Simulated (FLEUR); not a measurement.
# A series of single points on NaCl

System: NaCl (Fm-3m, 2 atoms in the cell).
Method: Kohn-Sham DFT of a periodic cell, PBE, all-electron, no spin polarisation (FLEUR MaX-R8.1 (later development tree)).

The 7 runs differ only in the geometry, by an even scaling of the cell at fixed fractional positions. The structure derives from a Materials Project entry.

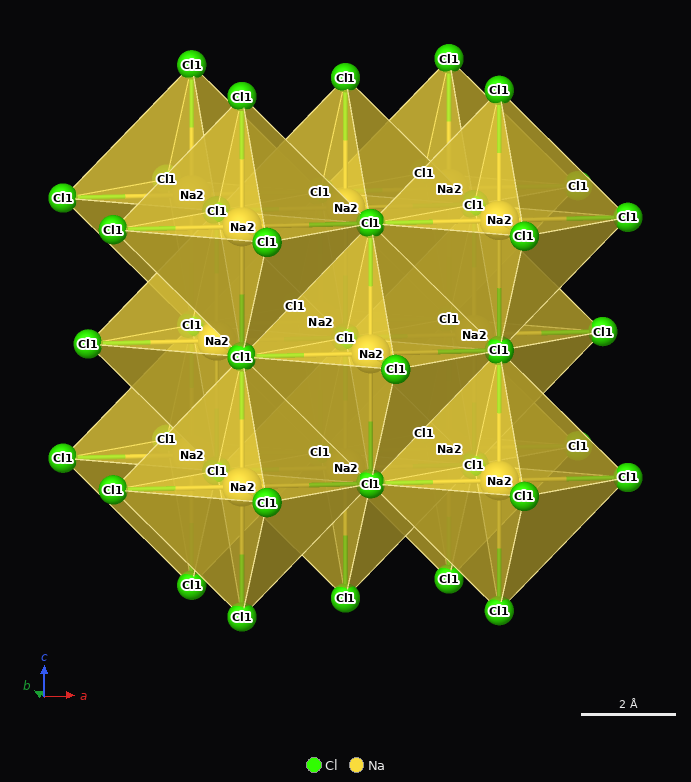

Figure 1. The structure of run 4 (polyhedral view of the cell 4 times as large as that of the calculation, set on its symmetry axes, seen slightly off an axis; polyhedra are completed across the faces of the cell; atoms are numbered from 1 in the order of the input).

**Input of run 4**
```
<?xml version="1.0" encoding="UTF-8" standalone="no"?>
<fleurInput fleurInputVersion="0.39">
   <comment>
      NaCl                                                                                                
   </comment>
   <calculationSetup>
      <cutoffs Kmax="3.8" Gmax="11.8" GmaxXC="11.8" numbands="0"/>
      <scfLoop itmax="60" minDistance="0.00001" maxIterBroyd="15" imix="Anderson" alpha="0.05" precondParam="0.0" spinf="2.0" sdNocoIR="T"/>
      <coreElectrons ctail="T" frcor="F" kcrel="0" coretail_lmax="0"/>
      <xcFunctional name="pbe" relativisticCorrections="F"/>
      <magnetism jspins="1"/>
      <soc l_soc="F" theta="0.0" phi="0.0" spav="F"/>
      <expertModes spex="0" secvar="F"/>
      <geometryOptimization l_f="T" forcealpha="1.0" forcemix="BFGS" epsdisp="0.0005" epsforce="0.0002"/>
      <ldaU l_linMix="F" mixParam="0.05" spinf="1.0"/>
   </calculationSetup>
   <cell>
      <bzIntegration valenceElectrons="16.0" mode="hist" fermiSmearingEnergy="0.00183747">
         <kPointListSelection listName="default-1"/>
         <!-- k-points included here -->
         <xi:include xmlns:xi="http://www.w3.org/2001/XInclude" href="kpts.xml"> </xi:include>
      </bzIntegration>
      <!-- symmetry operations included here -->
      <xi:include xmlns:xi="http://www.w3.org/2001/XInclude" href="sym.xml"> </xi:include>
      <bulkLattice scale="1.0">
         <bravaisMatrix>
            <row-1>    0.0000000000000000     5.2800142562716275     5.2800142562716275</row-1>
            <row-2>    5.2800142562716275     0.0000000000000000     5.2800142562716275</row-2>
            <row-3>    5.2800142562716275     5.2800142562716275     0.0000000000000000</row-3>
         </bravaisMatrix>
      </bulkLattice>
   </cell>
   <atomSpecies>
      <species name="Chlorine (Cl)" element="Cl" atomicNumber="17">
         <mtSphere radius="2.37" gridPoints="811" logIncrement="0.015"/>
         <atomicCutoffs lmax="10" lnonsphr="8"/>
         <electronConfig flipSpins="F">
            <coreConfig>(1s1/2) (2s1/2) (2p1/2) (2p3/2)</coreConfig>
            <valenceConfig>(3s1/2) (3p1/2) (3p3/2)</valenceConfig>
            <stateOccupation state="(3p1/2)" spinUp="0.833333" spinDown="0.833333"/>
            <stateOccupation state="(3p3/2)" spinUp="1.666667" spinDown="1.666667"/>
         </electronConfig>
         <energyParameters s="3" p="3" d="3" f="4"/>
         <lo type="SCLO" l="0" n="3" eDeriv="2"/>
         <lo type="SCLO" l="1" n="3" eDeriv="2"/>
         <lo type="SCLO" l="2" n="3" eDeriv="2"/>
         <lo type="SCLO" l="3" n="4" eDeriv="2"/>
      </species>
      <species name="Sodium (Na)" element="Na" atomicNumber="11">
         <mtSphere radius="2.37" gridPoints="811" logIncrement="0.014"/>
         <atomicCutoffs lmax="10" lnonsphr="8"/>
         <electronConfig flipSpins="F">
            <coreConfig>(1s1/2)</coreConfig>
            <valenceConfig>(2s1/2) (2p1/2) (2p3/2) (3s1/2)</valenceConfig>
            <stateOccupation state="(3s1/2)" spinUp="0.500000" spinDown="0.500000"/>
         </electronConfig>
         <energyParameters s="3" p="2" d="3" f="4"/>
         <lo type="SCLO" l="0" n="2" eDeriv="0"/>
         <lo type="HELO" l="1" n="3" eDeriv="0"/>
         <lo type="HELO" l="1" n="3" eDeriv="1"/>
         <lo type="SCLO" l="2" n="3" eDeriv="2"/>
         <lo type="SCLO" l="3" n="4" eDeriv="2"/>
      </species>
   </atomSpecies>
   <atomGroups>
      <atomGroup species="Chlorine (Cl)">
         <relPos label="                   1">1.000/2.000 1.000/2.000 1.000/2.000</relPos>
         <force calculate="T" relaxXYZ="TTT"/>
      </atomGroup>
      <atomGroup species="Sodium (Na)">
         <relPos label="                   2">.0000000000 .0000000000 .0000000000</relPos>
         <force calculate="T" relaxXYZ="TTT"/>
      </atomGroup>
   </atomGroups>
   <output dos="F" band="F" slice="F">
      <checks vchk="F" cdinf="F"/>
      <bandDOS minEnergy="-.5*Htr" maxEnergy="0.5*Htr" sigma="0.015" storeEVData="T"/>
      <vacuumDOS vacdos="F" integ="F" star="F" nstars="0" locx1="0.0" locy1="0.0" locx2="0.0" locy2="0.0" nstm="0" tworkf="0.0"/>
      <unfoldingBand unfoldBand="F" supercellX="1" supercellY="1" supercellZ="1"/>
      <plotting iplot="0" polar="F">
         <plot TwoD="T" vec1="  1.0  0.0  0.0" vec2="  0.0  1.0  0.0" vec3="  0.0  0.0  1.0" zero="  0.0  0.0  0.0" file="plot"/>
      </plotting>
      <chargeDensitySlicing numkpt="0" minEigenval="0.0" maxEigenval="0.0" nnne="0" pallst="F"/>
      <specialOutput eonly="F"/>
      <moessbauerParams electricFieldGradient="T" isomerShift="T" coreHyperfine="T" valenceHyperfine="T"/>
      <magneticCircularDichroism mcd="F" energyLo="-10.0" energyUp="0.0"/>
   </output>
  <!-- We include the file relax.xml here to enable relaxations (see documentation) -->
  <xi:include xmlns:xi="http://www.w3.org/2001/XInclude" href="relax.xml"> <xi:fallback/> </xi:include>
</fleurInput>
```

Command:
```bash
inpgen -f crystal.txt -profile fastHighL; fleur_MPI
```

Run 5 has the same physical settings and fractional positions; its lattice vectors (Å) are:
```
   0.000000    2.812567    2.812567
   2.812567    0.000000    2.812567
   2.812567    2.812567    0.000000
```

**Results, with one run withheld**

```tsv
run	volume per atom (Å³)	free energy per atom, from the lowest run given (meV)	gap on the mesh (eV)
1	20.504	27.09	5.48
2	20.940	18.04	5.39
3	21.376	11.07	5.30
4	21.813	5.95	5.22
5	22.249	?	?
6	22.685	0.57	5.06
7	23.121	0.00	4.99
```

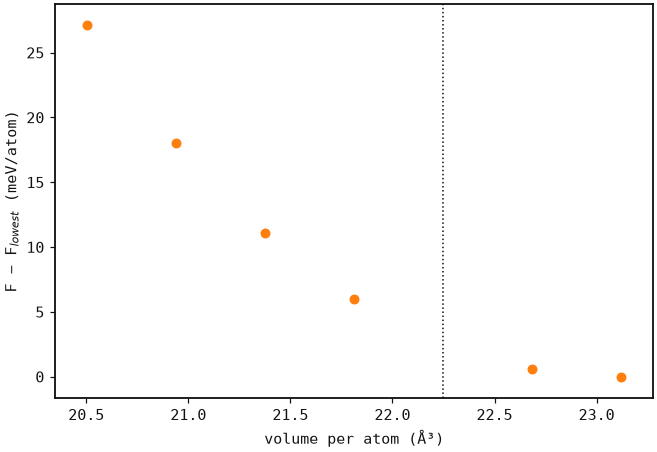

Figure 2. Free energy per atom of the runs given; the dotted line marks run 5.

Estimate the energy of run 5 from the others.

A cubic polynomial in V^(−2/3) (the Birch–Murnaghan form), fitted to the 6 runs given, misses them by under 0.01 meV per atom. With x = V^(−2/3) − 0.12851 Å⁻², it reads F = 7.0299 + 2706.4 x + 2.6317e+05 x² + 5.3881e+05 x³ (meV per atom). At run 5 it gives 2.51 meV per atom, and the run itself gives 2.53. The fit has its minimum at 23.101 Å³ per atom, where V d²F/dV² gives 23.9 GPa: the bulk modulus at this level, since symmetry fixes the shape and the positions. The gap on the mesh goes, without turning, from 5.48 eV in run 1 to 4.99 eV in run 7; run 5 has 5.14 eV. These are gaps of this functional on this mesh, which can miss the band edges; they aren't the measured gap.

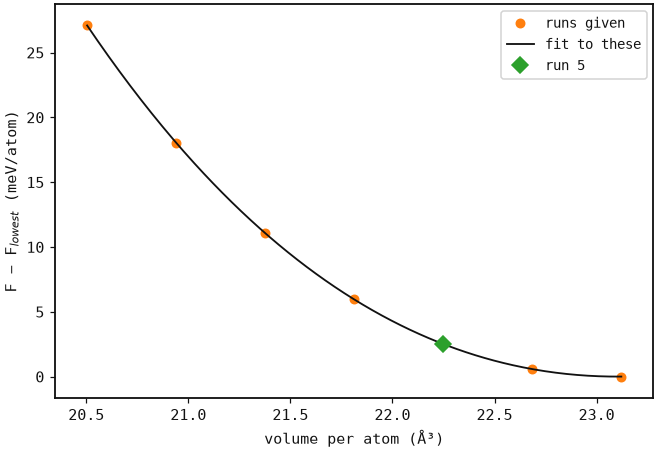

Figure 3. The fit and the withheld run.

**Output (run 5)**
```
Welcome to FLEUR        (www.flapw.de)
      MaX-Release 8.1          (www.max-centre.eu)

 ========== k-point set info ==========
 Selected k-point list: default-1
 k-point list type: mesh
 8 x 8 x 8
 Number of k points: 29

 ------------Calculation Setup---------------------------
 Number of MPI-tasks      :            1
 Number of PE/node        :            1
 Number of OMP-threads    :            1
 Most efficient MPI parallelization for:
           1          29
 Additional eigenvalue parallelization possible
 Number of basis functions:          360
 Approximate size of matrices (H+S) per k-point:         0.002 GB
 --------------------------------------------------------

 Iteration:     1   Distance:       4.69619224 me/bohr^3

 Iteration:     2   Distance:       4.19073731 me/bohr^3

 Iteration:     3   Distance:       1.68681985 me/bohr^3

 Iteration:     4   Distance:       0.61820020 me/bohr^3

 Iteration:     5   Distance:       0.36723264 me/bohr^3

 Iteration:     6   Distance:       0.09858685 me/bohr^3

 Iteration:     7   Distance:       0.07459288 me/bohr^3

 Iteration:     8   Distance:       0.01727523 me/bohr^3

 Iteration:     9   Distance:       0.01260534 me/bohr^3

 Iteration:    10   Distance:       0.00103184 me/bohr^3

 Iteration:    11   Distance:       0.00098769 me/bohr^3

 Iteration:    12   Distance:       0.00008202 me/bohr^3

 Iteration:    13   Distance:       0.00002061 me/bohr^3

 Iteration:    14   Distance:       0.00000940 me/bohr^3

 ********************************************************************
 Run finished successfully
 Stop message:
   all done
 ********************************************************************
```

Wall times with 2 atoms in the input: PBE equation of state (6 runs), 19 to 24 s each; PBE single point, 38 s. They ran on one thread of Arm Neoverse V1. This isn't a like-for-like benchmark. The hosts were shared with other jobs.
